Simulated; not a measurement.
# SiH3 (doublet): correlated methods under varied settings at distance H1–H2 along a hydrogen transfer = 0.832 Å

Aim: run SiH3 (doublet) at one geometry under a spread of methods and options, and see what each costs and gives.

Program: an electronic-structure code, Gaussian basis. Level of theory: the settings change from run to run. These are calculated values, not measurements.

6 further runs of the same task are left out: 1 for a mislabelled method, 3 that didn't finish, 2 set aside as unsound or not needed.

**1. The system**

The geometry derives from fragments relaxed apart (PBE0/def2-TZVP) and kept rigid, so it is no stationary point. A hydrogen atom is moved between rigid fragments.

4 atoms, charge 0, spin multiplicity 2.

Atoms are counted from 1 here; the program's logs count them from 0.

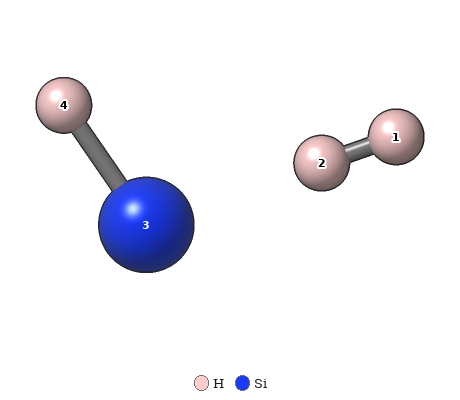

The geometry (hydrogen pink, silicon blue); atoms are numbered from 1 in the order of the file.

Coordinates:

```
H    -2.6509    0.0479    0.0000
H    -1.8189    0.0479    0.0000
Si    0.1411    0.0479    0.0000
H     0.5376   -1.4316    0.0000
```

**2. CASCI(1,3)/STO-3G**

Contents of in.yaml:

```yaml
crystal:
  periodic: [false, false, false]
  atoms:
    - {symbol: H, position_ang: [-2.650880, 0.047936, 0.000000]}
    - {symbol: H, position_ang: [-1.818880, 0.047936, 0.000000]}
    - {symbol: Si, position_ang: [0.141120, 0.047936, 0.000000]}
    - {symbol: H, position_ang: [0.537554, -1.431577, 0.000000]}
basis:
  gaussian: {orbitals: STO-3G}
magnetization: {spin_polarized: false, initial_magnetization: 1}
correlation: {active_space: {window: {electrons: 1, orbitals: 3}, fixed_orbitals: true}}
scf: {lower_state_search: off}
output: {forces: true}
```

Run with:

```
$ dft run in.yaml --threads 1 --pin off --events-out ev --progress --plain --max-ram 2393MiB
```

Log:

```text
Functional definition: HF
  name "HF"
  cite "Fock, Z. Phys. 61, 126 (1930) doi:10.1007/BF01340294"
  parent pbe
  exchange = exact_x
  correlation = 0
these checks for a lower state are left out or cut short: starts, cluster_reference, orbital_swaps, neighbouring_geometries, increment
126 factors; integrals over basis functions are off by at most 4.2e-5 eV
mean field evaluation 1: about -7813.2819 eV, gradient 6.3e0 eV
mean field evaluation 2: about -7813.2958 eV, gradient 6.2e0 eV
mean field evaluation 4: about -7813.6778 eV, gradient 3.1e-1 eV
mean field evaluation 8: about -7813.6791 eV, gradient 1.1e-4 eV
mean field evaluation 16: about -7813.7846 eV, gradient 1.2e0 eV
mean field -7813.79956219 eV, -287.1518375269 hartree, gradient 1.0e-6 eV, S^2 0.750000; 1 other end points of the search recorded, 0 dependent functions left out
reference -7813.79956219 eV, -287.1518375269 hartree; 9, 8 occupied and 3, 4 virtual orbitals, 126 factors
state -7813.79956219 eV, -287.1518375269 hartree
the calculation of the forces begins
Total energy: -7813.79956219 eV, -287.1518375269 hartree
Atom 0 at    -2.650880     0.047936     0.000000 Å, force     4.098899    -0.173431     0.000000 eV/Å
Atom 1 at    -1.818880     0.047936     0.000000 Å, force    -5.089347     0.149253     0.000000 eV/Å
Atom 2 at     0.141120     0.047936     0.000000 Å, force     1.487839    -1.348612    -0.000000 eV/Å
Atom 3 at     0.537554    -1.431577     0.000000 Å, force    -0.497392     1.372789     0.000000 eV/Å
Dipole moment:    -0.045856     0.033005    -0.000000 e Å
Checks for a lower state left out: starts, cluster_reference, orbital_swaps, neighbouring_geometries, increment
```

It took 0.21 s on 1 thread of Intel Xeon Platinum 8259CL at 2.50GHz, shared host.

From the report: 1 determinant; active occupations 1.00, 0.00, 0.00. With so small a space the active step adds no correlation: the energy is the mean field's.

**3. CCSDT(Q)/B on UHF/def2-mTZVP**

Contents of in.yaml:

```yaml
crystal:
  periodic: [false, false, false]
  atoms:
    - {symbol: H, position_ang: [-2.650880, 0.047936, 0.000000]}
    - {symbol: H, position_ang: [-1.818880, 0.047936, 0.000000]}
    - {symbol: Si, position_ang: [0.141120, 0.047936, 0.000000]}
    - {symbol: H, position_ang: [0.537554, -1.431577, 0.000000]}
basis:
  gaussian: {orbitals: def2-mTZVP, point_charges: [{charge: -1.00, position_ang: [5.110, 0.698, 0.055]}]}
magnetization: {spin_polarized: true, initial_magnetization: 1}
correlation: {method: ccsdt_q_b, electrons: outside_noble_gas}
```

Launched as before.

Log, shortened:

```text
Functional definition: HF
  name "HF"
  cite "Fock, Z. Phys. 61, 126 (1930) doi:10.1007/BF01340294"
  parent pbe
[...]
486 factors; integrals over basis functions are off by at most 1.6e-7 eV
[...]
mean field -7905.98638701 eV, -290.5396408524 hartree, gradient 2.7e-6 eV, S^2 0.776715; 14 other end points of the search recorded, 0 dependent functions left out
determinant -7905.98638701 eV, -290.5396408524 hartree, with singles and doubles -7908.79219875 eV, -290.6427525323 hartree
determinant -7905.49538630 eV, -290.5215969093 hartree, with singles and doubles -7908.27714824 eV, -290.6238247752 hartree
determinant -7903.42056472 eV, -290.4453486227 hartree, with singles and doubles -7906.27599467 eV, -290.5502837379 hartree
determinant -7903.33719471 eV, -290.4422848313 hartree, with singles and doubles -7906.05564399 eV, -290.5421859995 hartree
determinant -7903.23019751 eV, -290.4383527567 hartree, with singles and doubles -7905.96716519 eV, -290.5389344637 hartree
determinant -7902.65062617 eV, -290.4170539027 hartree, with singles and doubles -7905.45647892 eV, -290.5201670895 hartree
determinant -7905.98638701 eV, -290.5396408524 hartree, with singles and doubles -7908.78637827 eV, -290.6425386335 hartree
determinant -7905.49538630 eV, -290.5215969093 hartree, with singles and doubles -7908.27713664 eV, -290.6238243488 hartree
5 core orbitals not correlated: weight in the atoms' cores, before any rotation towards them, 1.000 or more for the frozen orbitals, at most 0.000 for the correlated occupied ones
reference -7905.98638701 eV, -290.5396408524 hartree; 4, 3 occupied and 22, 23 virtual orbitals, 486 factors
second order -2.02903080 eV of doubles, -0.00000000 eV of singles
cycle   1  -2.51823626 eV  change   -4.9e-1 eV  update   6.7e-2
[...]
cycle  23  -2.86703543 eV  change    3.4e-7 eV  update   6.1e-7
perturbative correction -0.00096420 eV, -0.0000354338 hartree
Total energy: -7908.85438664 eV, -290.6450378949 hartree
```

Run time: 10 s. Hardware: 1 thread of Intel Xeon Platinum 8259CL at 2.50GHz, shared host.

From the report: ⟨S²⟩ of the determinant 0.777 (pure doublet: 0.75); correlation -2.8680 eV; T1 0.021; largest double amplitude 0.09.

**4. CCSD(T)/def2-SVPD**

Changes to in.yaml since step 3:

```diff
@@ -8,4 +8,5 @@
 basis:
-  gaussian: {orbitals: def2-mTZVP, point_charges: [{charge: -1.00, position_ang: [5.110, 0.698, 0.055]}]}
+  gaussian: {orbitals: def2-SVPD}
 magnetization: {spin_polarized: true, initial_magnetization: 1}
-correlation: {method: ccsdt_q_b, electrons: outside_noble_gas}
+hamiltonian: {xc: {name: PBE0}}
+correlation: {method: ccsd_t, electrons: all}
```

Same command.

Log, shortened:

```text
Functional definition: PBE0
  name "PBE0"
  cite "Adamo & Barone, J. Chem. Phys. 110, 6158 (1999) doi:10.1063/1.478522"
  cite "Perdew, Burke & Ernzerhof, Phys. Rev. Lett. 77, 3865 (1996) doi:10.1103/PhysRevLett.77.3865"
  parent pbe
[...]
471 factors; integrals over basis functions are off by at most 8.9e-4 eV
[...]
mean field -7916.50481520 eV, -290.9261859588 hartree, gradient 2.2e-6 eV, S^2 0.757217; 6 other end points of the search recorded, 0 dependent functions left out
reference -7903.25801993 eV, -290.4393752118 hartree; 9, 8 occupied and 39, 40 virtual orbitals, 471 factors
second order -3.18790398 eV of doubles, -0.14177633 eV of singles
cycle   1  -3.85704327 eV  change   -5.3e-1 eV  update   6.2e-2
[...]
cycle  11  -4.10103439 eV  change   -4.1e-6 eV  update   1.7e-5
perturbative correction -0.09884452 eV, -0.0036324691 hartree
Total energy: -7907.45789885 eV, -290.5937179151 hartree
```

It took 9 s on 1 thread of Intel Xeon Platinum 8259CL at 2.50GHz, shared host.

From the report: ⟨S²⟩ of the determinant 0.757 (pure doublet: 0.75); correlation -4.1999 eV; T1 0.010; largest double amplitude 0.07. The orbitals are Kohn-Sham ones, so correlation energy and T1 don't compare with those on Hartree-Fock orbitals.

**5. CCSDT(Q) on ROHF/6-31G**

Changes to in.yaml since step 4:

```diff
@@ -8,5 +8,5 @@
 basis:
-  gaussian: {orbitals: def2-SVPD}
-magnetization: {spin_polarized: true, initial_magnetization: 1}
-hamiltonian: {xc: {name: PBE0}}
-correlation: {method: ccsd_t, electrons: all}
+  gaussian: {orbitals: 6-31G}
+magnetization: {spin_polarized: false, initial_magnetization: 1}
+correlation: {method: ccsdt_q, electrons: all}
+output: {forces: true}
```

The command is unchanged.

Log, shortened:

```text
Functional definition: HF
  name "HF"
  cite "Fock, Z. Phys. 61, 126 (1930) doi:10.1007/BF01340294"
  parent pbe
[...]
388 factors; integrals over basis functions are off by at most 1.0e-7 eV
[...]
mean field -7904.84982744 eV, -290.4978730589 hartree, gradient 1.8e-6 eV, S^2 0.750000; 7 other end points of the search recorded, 0 dependent functions left out
[...]
determinant -7904.84982744 eV, -290.4978730589 hartree, with singles and doubles -7906.99292909 eV, -290.5766305918 hartree
determinant -7904.37722772 eV, -290.4805053393 hartree, with singles and doubles -7906.54731099 eV, -290.5602544287 hartree
determinant -7901.54248781 eV, -290.3763305690 hartree, with singles and doubles -7903.75641835 eV, -290.4576910159 hartree
determinant -7904.84982744 eV, -290.4978730589 hartree, with singles and doubles -7906.99281536 eV, -290.5766264122 hartree
determinant -7904.37722772 eV, -290.4805053393 hartree, with singles and doubles -7906.54741549 eV, -290.5602582689 hartree
reference -7904.84982744 eV, -290.4978730589 hartree; 9, 8 occupied and 10, 11 virtual orbitals, 388 factors
second order -1.49478989 eV of doubles, -0.02083422 eV of singles
cycle   1  -1.91194405 eV  change   -4.0e-1 eV  update   6.0e-2
[...]
cycle  20  -2.16856077 eV  change   -9.3e-9 eV  update   1.9e-7
perturbative correction -0.00089674 eV, -0.0000329547 hartree
[...]
Total energy: -7907.01928496 eV, -290.5775991522 hartree
Atom 0 at    -2.650880     0.047936     0.000000 Å, force     1.858121    -0.188998    -0.000000 eV/Å
Atom 1 at    -1.818880     0.047936     0.000000 Å, force    -2.695343     0.085902     0.000000 eV/Å
Atom 2 at     0.141120     0.047936     0.000000 Å, force     0.858878     0.928635    -0.000000 eV/Å
Atom 3 at     0.537554    -1.431577     0.000000 Å, force    -0.021656    -0.825539    -0.000000 eV/Å
Dipole moment:    -0.159124    -0.092336    -0.000000 e Å
```

It took 84 s on 1 thread of Intel Xeon Platinum 8259CL at 2.50GHz, shared host; peak memory 0.71 GiB.

From the report: correlation -2.1695 eV; T1 0.009; largest double amplitude 0.09.

**6. The runs in one table**

```tsv
level	correlated	functions	energy (eV)	time
CASCI(1,3)/STO-3G		12	-7813.7996	0.21 s
CCSDT(Q)/B on UHF/def2-mTZVP (beside a point charge)	outside noble gas	31	-7908.8544	10 s
CCSD(T)/def2-SVPD (on PBE0 orbitals)	all	48	-7907.4579	9 s
CCSDT(Q) on ROHF/6-31G	all	19	-7907.0193	84 s
```

**7. Outcome**

```
quantity                         value
    runs                             4
quickest     CASCI(1,3)/STO-3G, 0.21 s
 slowest  CCSDT(Q) on ROHF/6-31G, 84 s
```

**Reading.** Total energies in different bases, with other cores or another treatment of relativity can't be set against each other. CCSDT(Q) on ROHF/6-31G took 398 times as long as CASCI(1,3)/STO-3G; the jobs differ in more than the method.
